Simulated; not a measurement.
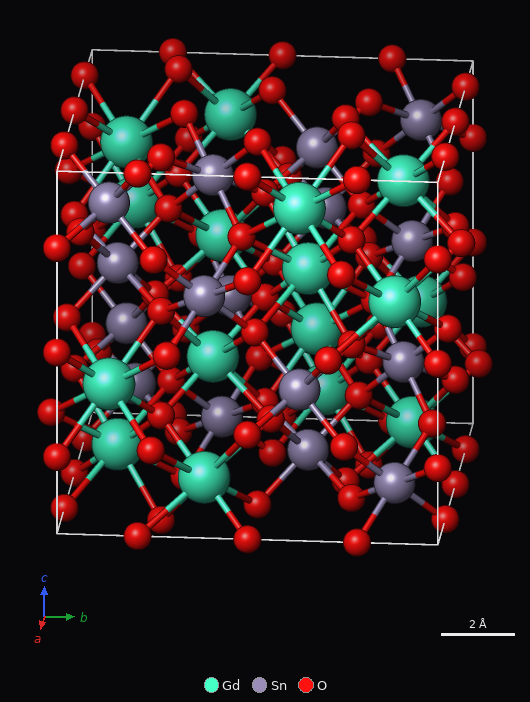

Fig. 1: The structure as given in the input (ball-and-stick view of the cell 4 times as large as that of the calculation, set on its symmetry axes, seen at an oblique angle; bonded neighbours outside the cell are drawn too).

Run report: Gd₂Sn₂O₇, field-gradient calculation (part 1 of 2)

The run: field-gradient calculation of Gd₂Sn₂O₇ (Fd-3m, 22 atoms in the cell). Method and program: DFT PBE, scalar-relativistic, plane waves, PAW, spin-polarised.

The structure derives from a Materials Project entry. Figures and captions count atoms from 1; the log counts them from 0 in places.

**Input file**
```yaml
crystal:
  lattice:
    - [0.0, 5.2879261696, 5.2879261696]
    - [5.2879261696, 0.0, 5.2879261696]
    - [5.2879261696, 5.2879261696, 0.0]
  atoms:
    - { symbol: Gd, position: [0.625, 0.625, 0.625], spin: 7.48 }
    - { symbol: Gd, position: [0.125, 0.625, 0.625], spin: 7.48 }
    - { symbol: Gd, position: [0.625, 0.625, 0.125], spin: -7.48 }
    - { symbol: Gd, position: [0.625, 0.125, 0.625], spin: -7.48 }
    - { symbol: Sn, position: [0.125, 0.125, 0.125] }
    - { symbol: Sn, position: [0.625, 0.125, 0.125] }
    - { symbol: Sn, position: [0.125, 0.125, 0.625] }
    - { symbol: Sn, position: [0.125, 0.625, 0.125] }
    - { symbol: O, position: [0.5, 0.5, 0.5] }
    - { symbol: O, position: [0.75, 0.75, 0.75] }
    - { symbol: O, position: [0.788062702, 0.788062702, 0.211937298] }
    - { symbol: O, position: [0.038062702, 0.038062702, 0.461937298] }
    - { symbol: O, position: [0.211937298, 0.788062702, 0.211937298] }
    - { symbol: O, position: [0.211937298, 0.788062702, 0.788062702] }
    - { symbol: O, position: [0.788062702, 0.211937298, 0.211937298] }
    - { symbol: O, position: [0.788062702, 0.211937298, 0.788062702] }
    - { symbol: O, position: [0.211937298, 0.211937298, 0.788062702] }
    - { symbol: O, position: [0.461937298, 0.038062702, 0.038062702] }
    - { symbol: O, position: [0.038062702, 0.461937298, 0.461937298] }
    - { symbol: O, position: [0.461937298, 0.461937298, 0.038062702] }
    - { symbol: O, position: [0.461937298, 0.038062702, 0.461937298] }
    - { symbol: O, position: [0.038062702, 0.461937298, 0.038062702] }
basis:
  ecutwfc: 420
  ecutrho_ratio: 4
kpoints:
  mp_grid: { grid: [4, 4, 4] }
hamiltonian:
  xc: pbe
  pseudopotentials: { kind: paw, frozen_core: stored }
scf:
  occupations: { method: gaussian, width: 0.05 }
  lower_state_search: "off"
output:
  forces: true
  stress: true
  eigenvalues: true
  populations: true
  efg:
    contact_densities: true
    quadrupole_moments_barn: { O: -0.02558, Sn: -0.132, Gd: 1.27 }
magnetization:
  spin_polarized: true
checkpoint:
  read: start.run
  write: ck
  compress: false
  write_wavefunctions: false
  write_every: 100000
```

Machine: 4 threads of Arm Neoverse V1, 24 GiB of memory available, shared host.

Run as:
```bash
dft run input.yaml --threads 4 --pin off --max-ram 10240MiB --backend cpu --events-out ev --progress --plain --runs-dir out
```

**Log**
```
Gd: projections on atomic orbitals take those of the free atom [Kr 4d10] 4f7 5s2 5p6 5d1 6s2, of charge +0.00 (hamiltonian.pseudopotentials.projection_atoms); the dataset's partial waves leave at most 2.5e-4 of an orbital's norm unspanned inside its sphere
Sn, Gd: output.efg is read without spin–orbit coupling, which moves field gradients at and beside such atoms by some per cent and up to a factor of two; PAW files take it under magnetization.noncollinear and magnetization.spin_orbit
Engine: dft, aarch64-unknown-linux-gnu
Pseudopotentials: kind: paw
Pseudopotential: Gd, paw, valence charge 18, recommended cutoff 420 eV (normal), Gd.paw
Pseudopotential: Sn, paw, valence charge 14, recommended cutoff 420 eV (normal), Sn.paw
Pseudopotential: O, paw, valence charge 6, recommended cutoff 420 eV (normal), O.paw
Functional definition: PBE
  parameter kappa = 0.804
  parameter beta = 0.06672455060314922
  exchange = pbe_x(kappa = kappa, mu = beta*pi^2/3)
  correlation = pbe_c(beta = beta)
Crystal: 22 atoms, lattice volume = 295.724 Å³
Basis set: ecut = 420 eV, 5817 PW (Γ), exchange–correlation on 100×100×100 points (8 copies of the dense FFT grid, shifted against one another)
Bands: 146, of which v1, the nominal top of the filled ones, is band 106 counted from 1 (105 counted from 0)
Symmetry: 8 space group operations
Space group: Imma (ITA 74), of the structure as read, at distance tolerance 6.7e-5 Å
Magnetic group: BNS 141.555 (UNI 1215), of the structure as read, at distance tolerance 6.7e-5 Å
k-points: 18 of 64
Non-local potential: Gd, projectors of the file, l = 0: 3, l = 1: 2, l = 2: 2, l = 3: 3
Non-local potential: Sn, projectors of the file, l = 0: 2, l = 1: 2, l = 2: 2, l = 3: 2
Non-local potential: O, projectors of the file, l = 0: 2, l = 1: 2, l = 2: 1
PAW form: soft (Blöchl's): semilocal exchange-correlation on the pseudo side does not see the compensation charge
PAW one-centre angular grid: Gd, 590 points (default); XC on 64 Gauss nodes
PAW one-centre angular grid: Sn, 590 points (default); XC on 64 Gauss nodes
PAW one-centre angular grid: O, 110 points (default); XC on 64 Gauss nodes
Initial density: read from a saved state, or passed on in memory by an earlier SCF of this step, an earlier step, the calling program or the single point that the run made first
Starting moments: Σ|m| = 29.92 μB on 4 of 22 sites; this step starts from the density that it was given
Initial wavefunctions: pseudopotential atomic-orbital guess
Functional: x = pbe(κ = 0.804, μ = 0.2195149727645171), c = pbe(β = 0.06672455060314922)
iter 1 solved again at ethr=5.03e-8 eV; its pass at ethr=3.10e-3 eV (dr2=1.07e-4 eV) is discarded
SCF iter   1: F=—  HF=-69390.903473 eV  |F-HF|=—  |Δ(HF+E_count)|=         —  Δρ=7.16e-7 (↑7.16e-7 ↓5.82e-7)  dr2=3.96e-9  dr2_m=5.00e-11  M=0.000 μB ∫|m|=27.937 μB  β_m=0.30  ethr=5.03e-8  ⟨swp⟩=4.0  Hψ=35835  notcnv=0
eigensolver tolerance schedule: the retry pair's looser diagonalisation over-reported the residual by 26883.53 of it (diagonalisation noise at 0.77 of the residual, at the tolerance the schedule requests for it); recorded, not acted on — ethr = c·dr2/N_el stays at c = 1.0e-1
preconditioner: auto → Resta (q_TF=auto, 2.581 Å⁻¹)  ε∞=5.1  [insulator: Δε(μ)=2.730 eV  Ē_g=15.200 eV  σ=0.050 eV  W_gap=1.00  n_scr=64 (ndim 8)  ℏωp=30.8 eV  f_vac=0.047  D(μ)=0.00/eV (n_scr^D=0)  ε∞_Penn≈5.1]
spin=Collinear: Resta preconditioning applied to the charge; magnetization (m = ρ↑ − ρ↓) channel mixes plain (no charge-response kernel on spin).
SCF iter   2: F=—  HF=-69390.903307 eV  |F-HF|=—  |Δ(HF+E_count)|=   1.66e-4  Δρ=2.63e-7 (↑2.63e-7 ↓2.54e-7)  dr2=5.59e-10  dr2_m=1.50e-12  M=0.000 μB ∫|m|=27.937 μB  β_m=0.26  ethr=1.87e-12  ⟨swp⟩=8.8  Hψ=23988  notcnv=0
SCF iter   3: F=-69390.903307 eV  HF=-69390.903307 eV  |F-HF|=1.60e-10  |Δ(HF+E_count)|=  1.02e-10  Δρ=1.45e-7 (↑1.45e-7 ↓1.39e-7)  dr2=1.67e-10  dr2_m=5.59e-13  M=0.000 μB ∫|m|=27.937 μB  ethr=1.00e-12  ⟨swp⟩=1.0  Hψ=10656  notcnv=0
SCF 1 converged in 3 iterations: F = -69390.903307 eV  dr2 = 1.67e-10
  greatest PAW one-centre occupation: 0.999 electrons in one spin orbital (limit 2), on the Gd atom at site 3 (counted from 0), in its partial waves of l = 0
SCF converged after 3 iterations
Magnetization: 0.0000 μB (106.0000 up, 106.0000 down)
Absolute magnetization: 27.9388 μB (∫|ρ↑−ρ↓|, with the PAW one-centre terms)
Spin contamination: 14.0162 ħ² per cell (⟨S²⟩ above its minimum at these occupations)
Per-site moments (μB) at R_I (Å): [(6.796241775500123, 0.9445174192183411), (6.796241775500125, 0.9445174192183414), (-6.79624177147539, 0.9445174192183414), (-6.796241771475388, 0.9445174192183414), (-0.00018339014062996648, 0.8594101666335138), (-0.00018339014063099374, 0.8594101666335136), (0.00018339580540383657, 0.8594101666335136), (0.00018339580540385015, 0.8594101666335136), (-4.2595219121176955e-10, 0.9445174192183411), (-4.2595068754766134e-10, 0.9445174192183414), (-8.843799716214735e-9, 0.8594101666335138), (-8.843799874450358e-9, 0.8594101666335136), (-8.843800069058428e-9, 0.8594101666335138), (-0.0003186669535174551, 0.8594101666335138), (0.00031864693409599664, 0.8594101666335138), (-8.843800236578232e-9, 0.8594101666335138), (-8.843800412821884e-9, 0.8594101666335138), (0.00031864693409518907, 0.8594101666335136), (-0.00031866695351839434, 0.8594101666335138), (-8.843799663707163e-9, 0.8594101666335138), (-8.843800261446917e-9, 0.8594101666335138), (-8.843799590124192e-9, 0.8594101666335136)]
Free energy (F): -69390.903307 eV
Harris-Foulkes:  -69390.903307 eV  (|F-HF|=1.60e-10)
Internal energy: -69390.903307 eV  (E = F + TS)
E sigma→0 (E₀):  -69390.903307 eV
Fermi energy:    11.428480 eV
--- Per-component energies (eV) ---
  E_band       = -137.192313
  E_kinetic    = 4822.122346
  E_local      = -15057.341382  (includes V_loc(G=0)·N_el)
  E_nonlocal   = 1710.953542
  E_hartree    = 6751.764225
  E_xc         = -3491.720209
  E_vxc        = -2711.945806  (∫ρ·V_xc dr)
  E_paw        = -44600.677847  (= ΣΔE_a)
  E_vpaw       = -2404.543115  (= ΣTr[D̂ρ^β])
  E_aug_tail   = 0.034223  (compensation charges beyond the density's cutoff)
  E_ewald      = -19526.038205
  E_smearing   = -0.000000  (= −TS)
  E_closure    = 0.000000  (closes the sum)
  Σ components = -69390.903307   (vs F -69390.903307, Δ=0.00e0)
--- Forces (eV/Å), atoms counted from 1 ---
  atom   1  Gd     0.00000000     0.00000000     0.00000000
  atom   2  Gd     0.00000000     0.00000000    -0.00000000
  atom   3  Gd     0.00000000     0.00000000     0.00000000
  atom   4  Gd     0.00000000     0.00000000     0.00000000
  atom   5  Sn     0.00000000     0.00000000     0.00000000
  atom   6  Sn     0.00000000    -0.00000000    -0.00000000
  atom   7  Sn     0.00000000     0.00000000    -0.00000000
  atom   8  Sn     0.00000000    -0.00000000     0.00000000
  atom   9  O     -0.00000002     0.00000000     0.00000000
  atom  10  O      0.00000002    -0.00000000    -0.00000000
  atom  11  O      0.00000004    -0.00000004    -0.00101216
  atom  12  O     -0.00000004    -0.00000004    -0.00101216
  atom  13  O      0.00000004     0.00101216     0.00000004
  atom  14  O      0.00012257     0.00000000    -0.00000000
  atom  15  O     -0.00012262     0.00000000    -0.00000000
  atom  16  O      0.00000004    -0.00101216    -0.00000004
  atom  17  O      0.00000004     0.00000004     0.00101216
  atom  18  O      0.00012262    -0.00000000    -0.00000000
  atom  19  O     -0.00012257    -0.00000000     0.00000000
  atom  20  O     -0.00000004     0.00000004     0.00101216
  atom  21  O     -0.00000004     0.00101216     0.00000004
  atom  22  O     -0.00000004    -0.00101216    -0.00000004
  max |Σ_I F_I| component: 1.14e-18 eV/Å
--- Stress (GPa, compression-positive) ---
       -0.034260       0.000000      -0.000000
       -0.000000      -0.022124       0.000000
       -0.000000       0.000000      -0.022124
  P = ⅓ Tr σ = -0.0262 GPa (-0.262 kbar)
```

The run behind this (22 atoms in its input, 3 SCF iterations) needed 42 s of wall time on 4 threads of Arm Neoverse V1. The machine was shared, and the program was a development build.
